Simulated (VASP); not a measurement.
**Single-point calculation, with input and output: TiAl**

System: TiAl (P1, 2 atoms in the cell).
Method: Kohn-Sham DFT of a periodic cell, PBE, VASP PAW PBE potentials, recommended, no spin polarisation (VASP 6.6.1).

The structure derives from an entry of the Crystallography Open Database. It belongs to a series of runs on one base structure; here: grid = ENCUT=520 k=17x17x12 ISMEAR=1 SIGMA=0.2 PREC=Accurate EDIFF=1e-06 LREAL=False ADDGRID=False LASPH=True; atoms moved at random by about 0.1 A.

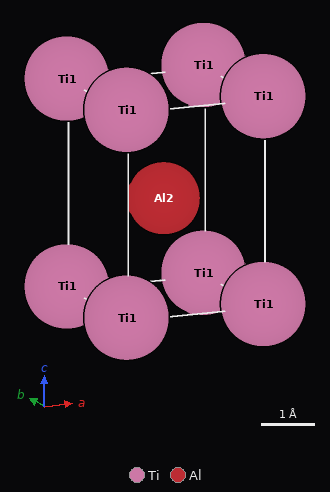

Fig. 1: The input geometry (spheres-only view of the cell of the calculation, seen slightly off an axis; atoms are numbered from 1 in the order of the input).

### Results in brief

| quantity | value |
| --- | --- |
| outcome | converged |
| space group (tolerance 0.01 Å) | P1 (1) |
| electrons treated | 15 |
| free energy | −12.3274 eV |
| Fermi energy | 8.241 eV |
| gap on the k-point mesh | none (metallic) |
| pressure | 0.09 GPa |
| largest force (length of the vector) | 0.815 eV/Å |
| hardware | 1 thread of Intel Xeon (Sapphire Rapids), 192 GiB of memory available, shared host |
| wall time | 4.7 min |
| peak memory | 0.83 GiB |

Settings chosen away from the usual ones: grid = ENCUT=520 k=17x17x12 ISMEAR=1 SIGMA=0.2 PREC=Accurate EDIFF=1e-06 LREAL=False ADDGRID=False LASPH=True; atoms moved at random by about 0.1 A. The settings depart from the standard set-up of this series, which can bear on the numbers.

### INCAR
```
SYSTEM = TiAl
PREC = Accurate ; ENCUT = 520
EDIFF = 1E-6 ; ISMEAR = 1
SIGMA = 0.2 ; LREAL = .False.
LASPH = .True. ; NELM = 100
ALGO = Normal ; ISIF = 2
LWAVE = .False. ; LCHARG = .False.
GGA = PE ; NBANDS = 14
ADDGRID = .False.
```

### KPOINTS
```
regular mesh
0
Gamma
  17 17 12
  0 0 0
```

### POSCAR
```
TiAl
1.0
    2.8373000000      0.0000000000      0.0000000000
    0.0000000000      2.8373000000      0.0000000000
    0.0000000000      0.0000000000      4.0591000000
Ti Al
1 1
Direct
   -0.0016330000      0.0248400000      0.0119140000
    0.4748130000      0.4916530000      0.4854230000
```

Launched with:
```bash
cat potpaw_PBE.64/Ti_sv/POTCAR potpaw_PBE.64/Al/POTCAR > POTCAR
mpirun -np 1 vasp_std > vasp.out
```

### OSZICAR
```
N       E                     dE             d eps       ncg     rms          rms(c)
DAV:   1     0.983709851596E+02    0.98371E+02   -0.68401E+03 48616   0.110E+03
DAV:   2    -0.778380387284E+01   -0.10615E+03   -0.10181E+03 50116   0.306E+02
DAV:   3    -0.137736711521E+02   -0.59899E+01   -0.58470E+01 76000   0.666E+01
DAV:   4    -0.139413407758E+02   -0.16767E+00   -0.16716E+00 54500   0.101E+01
DAV:   5    -0.139479984211E+02   -0.66576E-02   -0.66556E-02 73516   0.189E+00    0.966E+00
DAV:   6    -0.125078509379E+02    0.14401E+01   -0.57507E+00 56958   0.305E+01    0.345E+00
DAV:   7    -0.123436990041E+02    0.16415E+00   -0.65619E-01 53884   0.981E+00    0.195E+00
DAV:   8    -0.123318223802E+02    0.11877E-01   -0.11767E-01 61222   0.396E+00    0.687E-01
DAV:   9    -0.123278931285E+02    0.39293E-02   -0.28214E-02 55324   0.243E+00    0.283E-01
DAV:  10    -0.123274299942E+02    0.46313E-03   -0.27586E-03 57280   0.660E-01    0.498E-02
DAV:  11    -0.123274455695E+02   -0.15575E-04   -0.34012E-04 62860   0.162E-01    0.525E-02
DAV:  12    -0.123274448840E+02    0.68547E-06   -0.35975E-05 56512   0.738E-02    0.154E-02
DAV:  13    -0.123274434366E+02    0.14474E-05   -0.47472E-06 57052   0.325E-02    0.344E-03
DAV:  14    -0.123274436925E+02   -0.25592E-06   -0.25425E-07 27830   0.548E-03
   1 F= -.12327444E+02 E0= -.12327535E+02  d E =0.273793E-03
```

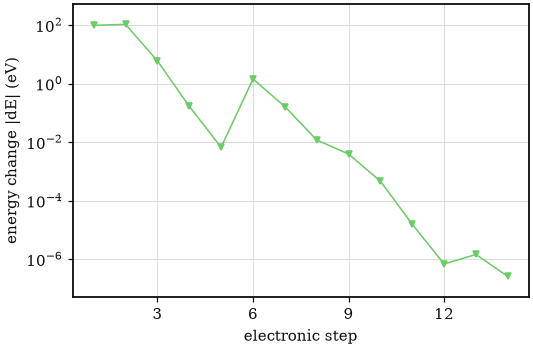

Fig. 2: Convergence of the self-consistent field: energy change |dE| against the electronic step. It takes 14 electronic steps. The density is held fixed in the first few steps, and dE rises again when its update begins.

### Parts of OUTCAR
```
SYSTEM = TiAl
   PREC = Accurate
   ENCUT = 520
   EDIFF = 1E-6
   ISMEAR = 1
   LREAL = .False.
   LASPH = .True.
   NELM = 100
   ISIF = 2
   GGA = PE

 Found   1735 irreducible k-points:

 Following reciprocal coordinates:
            Coordinates               Weight
  0.000000  0.000000  0.000000      1.000000
  0.058824  0.000000  0.000000      2.000000
  0.000000  0.058824  0.000000      2.000000
  0.117647  0.000000  0.000000      2.000000
  0.000000  0.117647  0.000000      2.000000
  0.176471  0.000000  0.000000      2.000000
   k-points           NKPTS =   1735   k-points in BZ     NKDIM =   1735   number of bands    NBANDS=     14
   number of dos      NEDOS =    301   number of ions     NIONS =      2
   total plane-waves  NPLWV =  17280
   dimension x,y,z NGX =    24 NGY =   24 NGZ =   30
   dimension x,y,z NGXF=    48 NGYF=   48 NGZF=   60
   ions per type =               1   1
   NGX,Y,Z   is equivalent  to a cutoff of  14.06, 14.06, 12.29 a.u.
   NGXF,Y,Z  is equivalent  to a cutoff of  28.12, 28.12, 24.57 a.u.
 SYSTEM =  TiAl
   PREC   = accura    normal or accurate (medium, high low for compatibility)
   ISTART =      0    job   : 0-new  1-cont  2-samecut
   ICHARG =      2    charge: 1-file 2-atom 10-const
   ISPIN  =      1    spin polarized calculation?
   LNONCOLLINEAR =      F non collinear calculations
   LSORBIT =      F    spin-orbit coupling
   LASPH  =      T    aspherical Exc in radial PAW
   ENCUT  =  520.0 eV  38.22 Ry    6.18 a.u.   5.28  5.28  7.55*2*pi/ulx,y,z
   NELM   =    100;   NELMIN=  2; NELMDL= -5     # of ELM steps
   EDIFF  = 0.1E-05   stopping-criterion for ELM
   LREAL  =      F    real-space projection
   EDIFFG = 0.1E-04   stopping-criterion for IOM
   NSW    =      0    number of steps for IOM
   IBRION =     -1    ionic relax: 0-MD 1-quasi-New 2-CG
   NFREE  =      0    steps in history (QN), initial steepest desc. (CG)
   ISIF   =      2    stress and relaxation
   ISYM   =      2    0-nonsym 1-usesym 2-fastsym
   POTIM  = 0.5000    time-step for ionic-motion
   TEBEG  =    0.0;   TEEND  =   0.0 temperature during run
   PSTRESS=    0.0 pullay stress
   NELECT =      15.0000    total number of electrons
   NUPDOWN=      -1.0000    fix difference up-down
   EMIN   =  10.00;   EMAX   =-10.00  energy-range for DOS
   EFERMI =   0.00;   METHOD = LEGACY
   ISMEAR =     1;   SIGMA  =   0.20  broadening in eV -4-tet -1-fermi 0-gaus
   EFERMI_NEDOS =   21; number of points for ismear=-14 and -15
   IALGO  =     38    algorithm
   IMIX   =      4    mixing-type and parameters
     AMIX     =   0.40;   BMIX     =  1.00
     AMIX_MAG =   1.60;   BMIX_MAG =  1.00
  volume/ion in A,a.u.               =      16.34       110.26
  Fermi-wavevector in a.u.,A,eV,Ry     =   1.262870  2.386477 21.699109  1.594840
  Thomas-Fermi vector in A             =   2.396256
   LORBIT       =      0    0 simple, 1 ext, 2 COOP (PROOUT), +10 PAW based schemes
   GGA     = PE    functional components
   LHFCALC =     F    Hartree Fock is set to
   AEXX    =    0.0000 exact exchange contribution
   IVDW    =     0    specifies the selected vdW correction
   LEPSILON=     F    determine dielectric tensor
   LRPA    =     F    only Hartree local field effects (RPA)
 non-spin polarized calculation
 Methfessel and Paxton  Order N= 1 SIGMA  =   0.20
  energy-cutoff  :      520.00
  volume of cell :       32.68
 maximum number of plane-waves:       896
 NGX is ok and might be reduce to    24
   NGX = 11   NGY = 11   NGZ = 15

 number of electron      14.9999998 magnetization

 Free energy of the ion-electron system (eV)
  ---------------------------------------------------
  ext. energy  EPLUGINS =         0.00000000
  ---------------------------------------------------
  free energy    TOTEN  =       -12.32744369 eV

  energy without entropy =      -12.32771749  energy(sigma->0) =      -12.32753496

 E-fermi :   8.2409     XC(G=0): -11.0002     alpha+bet :-16.1084

 val. band max:        8.2405926213   @ k =   0.1765   0.4118   0.5000
 cond. band min:       8.2413207085   @ k =  -0.3529  -0.4706  -0.0833
 fundamental gap:      0.0007280872
 Fermi energy:         8.2409304889

 k-point     1 :       0.0000    0.0000    0.0000
  band No.  band energies     occupation
      1     -48.3946      2.00000
      2     -24.7894      2.00000
      3     -24.3603      2.00000
      4     -24.3602      2.00000
      5      -0.7473      2.00000
      6       6.3819      2.00000
      7       7.4039      2.00000
      8       7.9965      2.07091
      9      10.3581     -0.00000
     10      10.3653     -0.00000
     11      11.4876     -0.00000
     12      14.4004      0.00000
     13      16.4577      0.00000
     14      16.5446      0.00000

 k-point     2 :       0.0588    0.0000    0.0000
  band No.  band energies     occupation
      1     -48.3928      2.00000
      2     -24.7875      2.00000
      3     -24.3760      2.00000
      4     -24.3588      2.00000
      5      -0.6797      2.00000
      6       6.4363      2.00000
      7       7.4289      2.00000
      8       7.9310      2.05079
      9      10.3654     -0.00000
     10      10.4504     -0.00000
     11      11.4201     -0.00000
     12      14.3891      0.00000
     13      15.4851      0.00000
     14      16.6279      0.00000

 k-point     3 :       0.0000    0.0588    0.0000
  band No.  band energies     occupation
      1     -48.3928      2.00000
      2     -24.7875      2.00000
      3     -24.3760      2.00000
      4     -24.3589      2.00000
      5      -0.6797      2.00000
      6       6.4363      2.00000
      7       7.4288      2.00000
      8       7.9316      2.05104
      9      10.3647     -0.00000
     10      10.4505     -0.00000
     11      11.4201     -0.00000
     12      14.3859      0.00000
     13      15.4997      0.00000
     14      16.6074      0.00000

 k-point     4 :       0.1176    0.0000    0.0000
  band No.  band energies     occupation
      1     -48.3875      2.00000
      2     -24.7822      2.00000
      3     -24.4210      2.00000
      4     -24.3550      2.00000
      5      -0.4782      2.00000
      6       6.5890      2.00000
      7       7.4876      2.00000
      8       7.7601      2.00352
      9      10.3970     -0.00000
     10      10.6749     -0.00000
     11      11.2363     -0.00000
     12      14.0314      0.00000
     13      14.5032      0.00000
     14      16.8793      0.00000

 k-point     5 :       0.0000    0.1176    0.0000
  band No.  band energies     occupation
      1     -48.3875      2.00000
      2     -24.7822      2.00000
      3     -24.4209      2.00000
      4     -24.3550      2.00000
      5      -0.4783      2.00000
      6       6.5890      2.00000
      7       7.4876      2.00000
      8       7.7619      2.00365
      9      10.3962     -0.00000
     10      10.6735     -0.00000
     11      11.2364     -0.00000
     12      14.0193      0.00000
     13      14.5235      0.00000
     14      16.8597      0.00000

 k-point     6 :       0.1765    0.0000    0.0000
  band No.  band energies     occupation
      1     -48.3795      2.00000
      2     -24.7742      2.00000
      3     -24.4887      2.00000
      4     -24.3491      2.00000
      5      -0.1464      2.00000
      6       6.8072      2.00000
      7       7.4921      2.00000
      8       7.5677      2.00002
      9      10.4455     -0.00000
     10      10.9743     -0.00000
     11      11.0075     -0.00000
     12      12.8909      0.00000
     13      14.4277      0.00000
     14      17.2664      0.00000

 [... further k-points ...]

------------------------ aborting loop because EDIFF is reached ----------------------------------------

  FORCE on cell =-STRESS in cart. coord.  units (eV):
  Direction    XX          YY          ZZ          XY          YZ          ZX
  --------------------------------------------------------------------------------------
  -------------------------------------------------------------------------------------
  Total       -0.0601330     -0.0761500      0.1903281      0.0440408      0.1668762      0.1194112
  in kB       -2.9483776     -3.7337085      9.3319672      2.1593626      8.1821007      5.8548424
  external PRESSURE =       0.8832937 kB  Pullay stress =       0.0000000 kB

 VOLUME and BASIS-vectors are now :
 -----------------------------------------------------------------------------
  energy-cutoff  :      520.00
  volume of cell :       32.68
      direct lattice vectors                 reciprocal lattice vectors
     2.837300000  0.000000000  0.000000000     0.352447750  0.000000000  0.000000000
     0.000000000  2.837300000  0.000000000     0.000000000  0.352447750  0.000000000
     0.000000000  0.000000000  4.059100000     0.000000000  0.000000000  0.246360031

 POSITION                                       TOTAL-FORCE (eV/Angst)
 -----------------------------------------------------------------------------------
      2.83267      0.07048      0.04836        -0.302733     -0.423232     -0.627647
      1.34719      1.39497      1.97038         0.302733      0.423232      0.627647
 -----------------------------------------------------------------------------------
    total drift:                                0.000024      0.000195      0.000306

  FREE ENERGIE OF THE ION-ELECTRON SYSTEM (eV)
  ---------------------------------------------------
  free  energy   TOTEN  =       -12.3274436925 eV

  energy  without entropy=      -12.3277174855  energy(sigma->0) =      -12.32753496
```

### CONTCAR
```
TiAl
   1.00000000000000
     2.8372999999999999    0.0000000000000000    0.0000000000000000
     0.0000000000000000    2.8372999999999999    0.0000000000000000
     0.0000000000000000    0.0000000000000000    4.0590999999999999
  Ti              Al
     1     1
Direct
     0.9983670000000018    0.0248399999999975    0.0119139999999973
     0.4748129999999975    0.4916529999999995    0.4854229999999973

  0.00000000E+00  0.00000000E+00  0.00000000E+00
  0.00000000E+00  0.00000000E+00  0.00000000E+00
```
